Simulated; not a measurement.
# Run report: C2H7NSi2, geometry relaxation

The run: geometry relaxation of C2H7NSi2. Method and program: RKS PBE-D4/def2-SVP.

The geometry: force-field start. Figures and captions count atoms from 1; the log counts them from 0 in places.

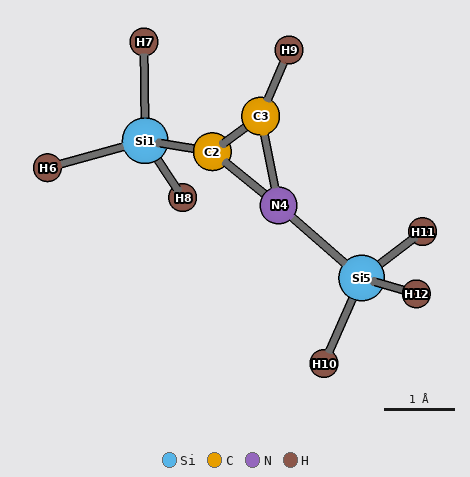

*The input geometry (ball-and-stick view, seen at a tilt; atoms are numbered from 1 in the order of the input).*

## Results in brief

```json
{"quantity": "outcome", "value": "converged"}
{"quantity": "total energy", "value": "−19409.3797 eV"}
{"quantity": "mean-field energy", "value": "−19409.0960 eV"}
{"quantity": "dispersion energy", "value": "−0.2836 eV"}
{"quantity": "SCF solution under orbital rotations", "value": "stable"}
{"quantity": "largest force (length of the vector) at the end", "value": "0.029 eV/Å"}
{"quantity": "dipole moment", "value": "1.41 D"}
{"quantity": "hardware", "value": "4 threads of Arm Neoverse V2, 23 GiB of memory available, shared host"}
{"quantity": "wall time", "value": "12 s (CPU time 41 s)"}
{"quantity": "peak memory", "value": "0.16 GiB"}
```

## Input file
```yaml
crystal:
  periodic: [false, false, false]
  atoms:
    - {symbol: Si, position_ang: [-1.990800, 0.022100, 0.505500]}
    - {symbol: C, position_ang: [-0.390900, -0.345000, 0.665200]}
    - {symbol: C, position_ang: [0.689700, -0.344000, 1.341400]}
    - {symbol: N, position_ang: [0.875200, -0.566800, 0.046800]}
    - {symbol: Si, position_ang: [1.649000, -0.004200, -1.272400]}
    - {symbol: H, position_ang: [-2.920000, -1.113500, 0.489600]}
    - {symbol: H, position_ang: [-2.478400, 0.947700, 1.602000]}
    - {symbol: H, position_ang: [-2.255700, 0.818100, -0.779900]}
    - {symbol: H, position_ang: [1.205900, -0.018900, 2.297300]}
    - {symbol: H, position_ang: [1.012100, -0.478300, -2.481000]}
    - {symbol: H, position_ang: [1.609800, 1.487600, -1.211300]}
    - {symbol: H, position_ang: [3.071300, -0.460000, -1.169000]}
basis:
  gaussian: {orbitals: def2-SVP}
hamiltonian: {xc: pbe, dispersion: d4}
relax: {f_tol: 0.03, max_steps: 200}
```

Launch command:
```bash
dft run in.yaml --threads 4 --pin off --events-out ev --progress --plain --max-ram 10444MiB
```

## The program's output
```
Functional definition: PBE
  name "PBE"
  cite "Perdew, Burke & Ernzerhof, Phys. Rev. Lett. 77, 3865 (1996) doi:10.1103/PhysRevLett.77.3865"
  parent pbe
  parameter kappa = 0.804
  parameter beta = 0.06672455060314922
  exchange = pbe_x(kappa = kappa, mu = beta*pi^2/3)
  correlation = pbe_c(beta = beta)
1286 factors; their error is unknown
mean field evaluation 1: about -19399.4560 eV, gradient 5.7e1 eV
mean field evaluation 2: about -19370.5500 eV, gradient 1.2e2 eV
mean field evaluation 4: about -19405.7901 eV, gradient 2.6e1 eV
mean field evaluation 8: about -19407.5694 eV, gradient 8.9e-2 eV
mean field evaluation 16: about -19407.4711 eV, gradient 2.1e-4 eV
mean field -19407.47111135 eV, -713.2114084858 hartree, gradient 3.9e-5 eV, S^2 0.000000; 0 other end points of the search recorded, 0 dependent functions left out
the calculation of the forces begins
reference -19407.47115465 eV, -713.2114100770 hartree; 27, 27 occupied and 86, 86 virtual orbitals, 1286 factors
relax step   1: F+E_penalty+E_count = -19407.76909931 eV  Δ(F+E_penalty+E_count) = +0.000e0 eV  max|allowed force component| = 5.671e0 eV/Å  Δτ_max = 0.0000 Å  (29 SCF iters, accepted)
these checks for a lower state are left out or cut short: starts, cluster_reference, orbital_swaps, neighbouring_geometries, increment
1286 factors; their error is unknown
mean field -19408.51585749 eV, -713.2498021983 hartree, gradient 2.1e-5 eV, S^2 0.000000; 0 other end points of the search recorded, 0 dependent functions left out
the calculation of the forces begins
reference -19408.51590134 eV, -713.2498038095 hartree; 27, 27 occupied and 86, 86 virtual orbitals, 1286 factors
relax step   2: F+E_penalty+E_count = -19408.80360411 eV  Δ(F+E_penalty+E_count) = -1.035e0 eV  max|allowed force component| = 2.851e0 eV/Å  Δτ_max = 0.1947 Å  (32 SCF iters, accepted)
these checks for a lower state are left out or cut short: starts, cluster_reference, orbital_swaps, neighbouring_geometries, increment
1286 factors; their error is unknown
mean field evaluation 32: about -19408.9239 eV, gradient 2.7e-5 eV
mean field -19408.92393879 eV, -713.2647989095 hartree, gradient 2.7e-5 eV, S^2 0.000000; 0 other end points of the search recorded, 0 dependent functions left out
the calculation of the forces begins
reference -19408.92398292 eV, -713.2648005312 hartree; 27, 27 occupied and 86, 86 virtual orbitals, 1286 factors
relax step   3: F+E_penalty+E_count = -19409.20229578 eV  Δ(F+E_penalty+E_count) = -3.987e-1 eV  max|allowed force component| = 8.010e-1 eV/Å  Δτ_max = 0.1638 Å  (32 SCF iters, accepted)
these checks for a lower state are left out or cut short: starts, cluster_reference, orbital_swaps, neighbouring_geometries, increment
1286 factors; their error is unknown
mean field -19409.05449710 eV, -713.2695968386 hartree, gradient 1.3e-5 eV, S^2 0.000000; 0 other end points of the search recorded, 0 dependent functions left out
the calculation of the forces begins
reference -19409.05454014 eV, -713.2695984203 hartree; 27, 27 occupied and 86, 86 virtual orbitals, 1286 factors
relax step   4: F+E_penalty+E_count = -19409.33391846 eV  Δ(F+E_penalty+E_count) = -1.316e-1 eV  max|allowed force component| = 5.263e-1 eV/Å  Δτ_max = 0.1803 Å  (35 SCF iters, accepted)
these checks for a lower state are left out or cut short: starts, cluster_reference, orbital_swaps, neighbouring_geometries, increment
1286 factors; their error is unknown
mean field -19409.07502835 eV, -713.2703513482 hartree, gradient 1.6e-5 eV, S^2 0.000000; 0 other end points of the search recorded, 0 dependent functions left out
the calculation of the forces begins
reference -19409.07507071 eV, -713.2703529049 hartree; 27, 27 occupied and 86, 86 virtual orbitals, 1286 factors
relax step   5: F+E_penalty+E_count = -19409.35667835 eV  Δ(F+E_penalty+E_count) = -2.276e-2 eV  max|allowed force component| = 4.221e-1 eV/Å  Δτ_max = 0.1748 Å  (31 SCF iters, accepted)
these checks for a lower state are left out or cut short: starts, cluster_reference, orbital_swaps, neighbouring_geometries, increment
1286 factors; their error is unknown
mean field -19409.06742782 eV, -713.2700720340 hartree, gradient 9.6e-6 eV, S^2 0.000000; 0 other end points of the search recorded, 0 dependent functions left out
the calculation of the forces begins
reference -19409.06747002 eV, -713.2700735847 hartree; 27, 27 occupied and 86, 86 virtual orbitals, 1286 factors
relax step   6: F+E_penalty+E_count = -19409.35085082 eV  Δ(F+E_penalty+E_count) = +5.828e-3 eV  max|allowed force component| = 5.794e-1 eV/Å  Δτ_max = 0.1554 Å  (38 SCF iters, rejected (line search))
these checks for a lower state are left out or cut short: starts, cluster_reference, orbital_swaps, neighbouring_geometries, increment
1286 factors; their error is unknown
mean field -19409.09159492 eV, -713.2709601586 hartree, gradient 2.2e-5 eV, S^2 0.000000; 0 other end points of the search recorded, 0 dependent functions left out
the calculation of the forces begins
reference -19409.09163716 eV, -713.2709617109 hartree; 27, 27 occupied and 86, 86 virtual orbitals, 1286 factors
relax step   7: F+E_penalty+E_count = -19409.37423460 eV  Δ(F+E_penalty+E_count) = -1.756e-2 eV  max|allowed force component| = 1.401e-1 eV/Å  Δτ_max = 0.0763 Å  (30 SCF iters, accepted)
these checks for a lower state are left out or cut short: starts, cluster_reference, orbital_swaps, neighbouring_geometries, increment
1286 factors; their error is unknown
mean field evaluation 64: about -19409.1942 eV, gradient 3.2e-2 eV
mean field -19409.09503690 eV, -713.2710866489 hartree, gradient 1.1e-5 eV, S^2 0.000000; 0 other end points of the search recorded, 0 dependent functions left out
the calculation of the forces begins
reference -19409.09507900 eV, -713.2710881959 hartree; 27, 27 occupied and 86, 86 virtual orbitals, 1286 factors
relax step   8: F+E_penalty+E_count = -19409.37839581 eV  Δ(F+E_penalty+E_count) = -4.161e-3 eV  max|allowed force component| = 1.006e-1 eV/Å  Δτ_max = 0.0555 Å  (30 SCF iters, accepted)
these checks for a lower state are left out or cut short: starts, cluster_reference, orbital_swaps, neighbouring_geometries, increment
1286 factors; their error is unknown
mean field -19409.09600071 eV, -713.2711220683 hartree, gradient 9.0e-6 eV, S^2 0.000000; 0 other end points of the search recorded, 0 dependent functions left out
the calculation of the forces begins
reference -19409.09604278 eV, -713.2711236142 hartree; 27, 27 occupied and 86, 86 virtual orbitals, 1286 factors
relax step   9: F+E_penalty+E_count = -19409.37961575 eV  Δ(F+E_penalty+E_count) = -1.220e-3 eV  max|allowed force component| = 2.728e-2 eV/Å  Δτ_max = 0.0369 Å  (31 SCF iters, accepted)
1286 factors; their error is unknown
mean field evaluation 96: about -19409.0960 eV, gradient 9.5e-5 eV
```

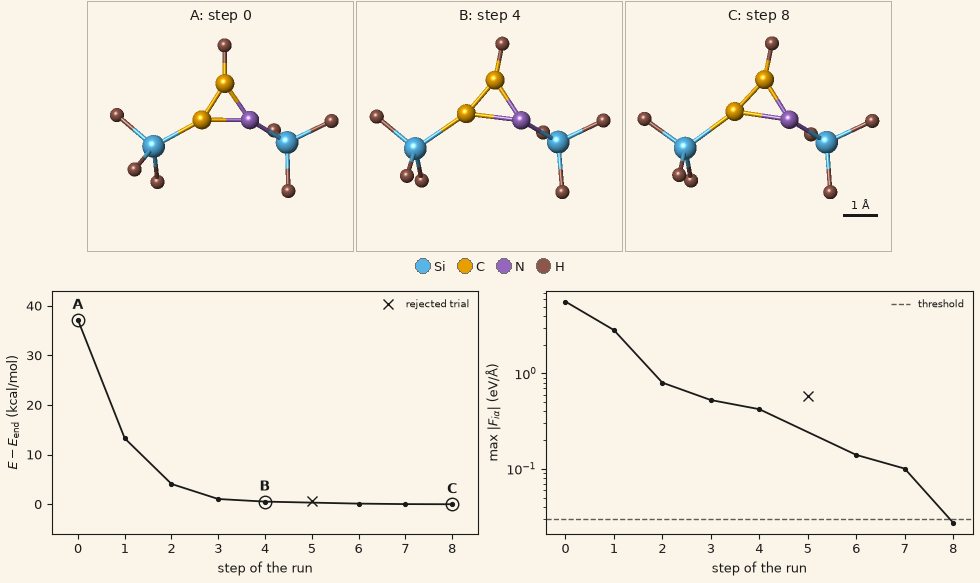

*Frames of the relaxation (ball-and-stick view, seen at a tilt) above the curves, on which the letters mark them (the first geometry is step 0 here and step 1 in the log).*

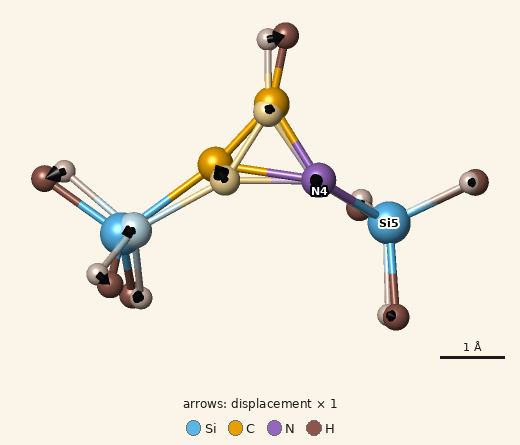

*Start (faint) and end (solid) with the displacements as black arrows, at true length (ball-and-stick view, seen at a tilt). The two geometries are laid on each other by the best rigid fit.*

The largest moves after the best rigid fit, 0.37 Å, are those of C2 and H7. By element the largest moves are H 0.37 Å, C 0.36 Å, N 0.27 Å, Si 0.23 Å. Among the contacts that change: C2–N4 1.426 → 1.679 Å, Si1–C2 1.649 → 1.832 Å, N4–Si5 1.630 → 1.779 Å, C3–N4 1.327 → 1.407 Å. Among the angles that change: C3–N4–Si5 143.0° → 124.3°, Si1–C2–C3 150.9° → 167.9°, C2–N4–Si5 136.0° → 119.6°. After 8 geometry steps the energy has fallen by 37.1 kcal/mol. The largest force component goes from 5.7 to 0.027 eV/Å. The line search rejected the trial step at point 5 (counted from 0) and went back. (Atoms are counted from 1 in the order of the input.)

```
mean field -19409.09600071 eV, -713.2711220683 hartree, gradient 2.8e-5 eV, S^2 0.000000; 1 other end points of the search recorded, 0 dependent functions left out
the calculation of the forces begins
reference -19409.09604278 eV, -713.2711236142 hartree; 27, 27 occupied and 86, 86 virtual orbitals, 1286 factors
Total energy: -19409.37965782 eV, -713.2815462747 hartree
Atom 0 at    -2.170553     0.156400     0.507208 Å, force     0.006859    -0.006496    -0.002883 eV/Å
Atom 1 at    -0.387646    -0.048155     0.874343 Å, force    -0.016845     0.011664     0.016756 eV/Å
Atom 2 at     0.798144    -0.247393     1.393705 Å, force     0.025141     0.003719    -0.002923 eV/Å
Atom 3 at     0.893416    -0.822363     0.113360 Å, force    -0.003308     0.007729    -0.027280 eV/Å
Atom 4 at     1.686864    -0.046045    -1.277270 Å, force     0.003500    -0.006568     0.017293 eV/Å
Atom 5 at    -2.818504    -1.180418     0.261660 Å, force    -0.003509    -0.004382    -0.003055 eV/Å
Atom 6 at    -2.819522     0.836394     1.680096 Å, force     0.001137     0.000365     0.002234 eV/Å
Atom 7 at    -2.339315     0.997551    -0.727690 Å, force    -0.003158     0.003758    -0.004177 eV/Å
Atom 8 at     1.471454    -0.143987     2.257350 Å, force    -0.008108    -0.000308     0.002794 eV/Å
Atom 9 at     1.085846    -0.621728    -2.525558 Å, force    -0.005249    -0.004417    -0.001161 eV/Å
Atom 10 at     1.526385     1.460121    -1.297388 Å, force    -0.004773    -0.002858     0.007102 eV/Å
Atom 11 at     3.150631    -0.395577    -1.225614 Å, force     0.008313    -0.002207    -0.004700 eV/Å
Dipole moment:     0.024002     0.174099     0.234968 e Å
```

## Trajectory as extended XYZ (Å, eV, eV/Å), 9 frames, from step=1 to step=9
```
12
Properties=species:S:1:pos:R:3:forces:R:3 step=1 energy=-19407.76910
Si   -1.9908    0.0221    0.5055   -5.6710   2.4090  -0.8987
C    -0.3909   -0.3450    0.6652   -0.1468  -0.5823   1.3628
C     0.6897   -0.3440    1.3414    1.9408   1.4307   5.4740
N     0.8752   -0.5668    0.0468    2.3579  -3.2728  -2.0964
Si    1.6490   -0.0042   -1.2724    2.1583   1.5435  -1.5749
H    -2.9200   -1.1135    0.4896   -0.4841  -0.6911  -0.0902
H    -2.4784    0.9477    1.6020    0.1296  -0.1767   0.1109
H    -2.2557    0.8181   -0.7799    0.1528  -0.2999   0.1743
H     1.2059   -0.0189    2.2973   -0.2771  -0.6180  -1.0420
H     1.0121   -0.4783   -2.4810   -0.4722  -0.3734  -0.8672
H     1.6098    1.4876   -1.2113    0.1637   0.6440  -0.4477
H     3.0713   -0.4600   -1.1690    0.1481  -0.0130  -0.1049
12
Properties=species:S:1:pos:R:3:forces:R:3 step=2 energy=-19408.80360
Si   -2.0937    0.0619    0.5349   -2.8509   0.8956  -0.5890
C    -0.4173   -0.3282    0.7080    0.6145  -0.1625   1.3499
C     0.6962   -0.3392    1.3921   -0.0004   0.7921   1.6142
N     0.9034   -0.5793    0.0577    1.1447  -1.8657  -0.7493
Si    1.7184    0.0133   -1.2850    1.0265   1.1891  -1.0656
H    -3.0216   -1.1149    0.4814   -0.0677  -0.2225   0.0047
H    -2.5529    0.9286    1.6883    0.0954  -0.0873  -0.0605
H    -2.3156    0.7920   -0.7804    0.0789  -0.0263   0.1874
H     1.2236   -0.0779    2.3291    0.0473  -0.3078  -0.3486
H     1.0765   -0.5018   -2.5188   -0.1813  -0.1827  -0.2209
H     1.7138    1.5375   -1.3681    0.0835   0.0038  -0.1545
H     3.1465   -0.4470   -1.2050    0.0096  -0.0257   0.0323
12
Properties=species:S:1:pos:R:3:forces:R:3 step=3 energy=-19409.20230
Si   -2.2048    0.0722    0.5416   -0.4459  -0.0001  -0.1500
C    -0.4364   -0.3066    0.7519    0.2260   0.2261   0.7238
C     0.7017   -0.3129    1.4152   -0.4508   0.3113  -0.3419
N     0.9334   -0.6061    0.0569    0.3413  -0.8010   0.0183
Si    1.7789    0.0434   -1.3107    0.1171   0.4297  -0.3794
H    -3.0797   -1.1655    0.4843    0.0983   0.1294  -0.0584
H    -2.6330    0.9085    1.7154   -0.0158  -0.0370   0.0428
H    -2.3805    0.8659   -0.7266   -0.0232  -0.0601   0.0033
H     1.2630   -0.1328    2.3386    0.1306  -0.0987   0.0020
H     1.1246   -0.5508   -2.5322    0.0400   0.0384   0.0861
H     1.8092    1.5634   -1.4988   -0.0113  -0.1289   0.0176
H     3.2008   -0.4338   -1.2013   -0.0064  -0.0092   0.0359
12
Properties=species:S:1:pos:R:3:forces:R:3 step=4 energy=-19409.33392
Si   -2.2201    0.0996    0.5332    0.1181  -0.0500   0.0440
C    -0.4237   -0.2136    0.8207   -0.0543   0.2258   0.0607
C     0.7624   -0.2251    1.3775   -0.0970  -0.2879  -0.1579
N     0.9177   -0.7708    0.0714   -0.2046  -0.0989   0.4612
Si    1.7377   -0.0095   -1.2824    0.2182   0.2618  -0.5263
H    -3.0268   -1.1628    0.3579    0.0956   0.0075  -0.0091
H    -2.7363    0.8486    1.7319    0.0145  -0.0099  -0.0220
H    -2.3721    0.9317   -0.7083   -0.0134   0.0195  -0.0262
H     1.4109   -0.0759    2.2524   -0.0210   0.0752  -0.0370
H     1.1334   -0.5537   -2.5524    0.0426  -0.0120   0.1126
H     1.7154    1.5132   -1.3923   -0.0727  -0.1199   0.1183
H     3.1786   -0.4369   -1.1752   -0.0261  -0.0113  -0.0183
12
Properties=species:S:1:pos:R:3:forces:R:3 step=5 energy=-19409.35668
Si   -2.2025    0.1368    0.5142    0.1985  -0.2022   0.0744
C    -0.4155   -0.1713    0.8476    0.0559   0.1791  -0.0844
C     0.7794   -0.2252    1.3793    0.0735  -0.2824  -0.3293
N     0.9060   -0.8353    0.0896   -0.1555   0.1913   0.4221
Si    1.7080   -0.0306   -1.2834   -0.0252   0.0294   0.0771
H    -2.9168   -1.1736    0.2834   -0.0096   0.1025   0.0178
H    -2.7578    0.8438    1.7222   -0.0322  -0.0239  -0.0716
H    -2.3487    0.9826   -0.7205   -0.0069   0.0209   0.0134
H     1.4590   -0.0440    2.2270   -0.0947   0.0160  -0.0501
H     1.1199   -0.5959   -2.5450   -0.0127   0.0658   0.0033
H     1.5880    1.4908   -1.2747    0.0133  -0.1644  -0.0526
H     3.1582   -0.4332   -1.2054   -0.0044   0.0678  -0.0202
12
Properties=species:S:1:pos:R:3:forces:R:3 step=6 energy=-19409.35085 accepted=F
Si   -2.1763    0.1545    0.5268    0.1166   0.1352  -0.0372
C    -0.3711   -0.0237    0.8280   -0.5794  -0.1155   0.0716
C     0.7835   -0.3029    1.3720   -0.0164   0.4179   0.2549
N     0.8519   -0.8321    0.0741    0.3523  -0.0600  -0.3596
Si    1.7043   -0.0327   -1.2798    0.0194  -0.1520  -0.0423
H    -2.8674   -1.1696    0.3255    0.0649  -0.0167   0.0072
H    -2.7718    0.8696    1.7064   -0.0162  -0.0049   0.0100
H    -2.3566    0.9799   -0.7153   -0.0713   0.0016  -0.0235
H     1.4244   -0.1841    2.2531    0.1930  -0.1810   0.0405
H     1.1731   -0.6571   -2.5364    0.0177   0.0207  -0.0247
H     1.5026    1.4679   -1.3543   -0.0341  -0.0330   0.0860
H     3.1805   -0.3251   -1.1659   -0.0465  -0.0124   0.0171
12
Properties=species:S:1:pos:R:3:forces:R:3 step=7 energy=-19409.37423
Si   -2.1854    0.1400    0.5130    0.0229   0.0254   0.0258
C    -0.3944   -0.0982    0.8424   -0.0294  -0.0011   0.0468
C     0.7913   -0.2439    1.3792   -0.0820   0.0088  -0.1401
N     0.8898   -0.8440    0.0985    0.0650   0.0589   0.0333
Si    1.7049   -0.0512   -1.2774   -0.0060   0.0703   0.0423
H    -2.8933   -1.1712    0.2884    0.0464   0.0026  -0.0040
H    -2.7823    0.8397    1.7034    0.0093  -0.0091  -0.0114
H    -2.3615    0.9896   -0.7155    0.0012  -0.0098  -0.0079
H     1.4619   -0.0806    2.2347    0.0090  -0.0467  -0.0015
H     1.1200   -0.5949   -2.5477   -0.0018  -0.0380   0.0132
H     1.5570    1.4594   -1.2810   -0.0082  -0.0409   0.0115
H     3.1692   -0.4000   -1.2040   -0.0266  -0.0205  -0.0079
12
Properties=species:S:1:pos:R:3:forces:R:3 step=8 energy=-19409.37840
Si   -2.1736    0.1511    0.5110   -0.0357   0.0015  -0.0036
C    -0.3924   -0.0743    0.8707   -0.1006   0.0369  -0.0511
C     0.7946   -0.2528    1.3891    0.1001  -0.0282  -0.0148
N     0.8868   -0.8266    0.1030    0.0396   0.0297   0.0285
Si    1.6922   -0.0396   -1.2775   -0.0306  -0.0259   0.0115
H    -2.8496   -1.1749    0.2807    0.0097  -0.0039   0.0005
H    -2.8020    0.8502    1.6840   -0.0042   0.0002  -0.0029
H    -2.3393    0.9833   -0.7313    0.0085   0.0021   0.0080
H     1.4698   -0.1339    2.2482    0.0104  -0.0103   0.0145
H     1.1028   -0.6151   -2.5318   -0.0003   0.0017  -0.0030
H     1.5326    1.4670   -1.3000   -0.0032  -0.0050   0.0122
H     3.1552   -0.3896   -1.2118    0.0063   0.0011   0.0003
12
Properties=species:S:1:pos:R:3:forces:R:3 step=9 energy=-19409.37962
Si   -2.1706    0.1564    0.5072    0.0069  -0.0065  -0.0029
C    -0.3876   -0.0482    0.8743   -0.0168   0.0117   0.0168
C     0.7981   -0.2474    1.3937    0.0251   0.0037  -0.0029
N     0.8934   -0.8224    0.1134   -0.0033   0.0077  -0.0273
Si    1.6869   -0.0460   -1.2773    0.0035  -0.0066   0.0173
H    -2.8185   -1.1804    0.2617   -0.0035  -0.0044  -0.0031
H    -2.8195    0.8364    1.6801    0.0011   0.0004   0.0022
H    -2.3393    0.9976   -0.7277   -0.0032   0.0038  -0.0042
H     1.4715   -0.1440    2.2574   -0.0081  -0.0003   0.0028
H     1.0858   -0.6217   -2.5256   -0.0052  -0.0044  -0.0012
H     1.5264    1.4601   -1.2974   -0.0048  -0.0029   0.0071
H     3.1506   -0.3956   -1.2256    0.0083  -0.0022  -0.0047
```
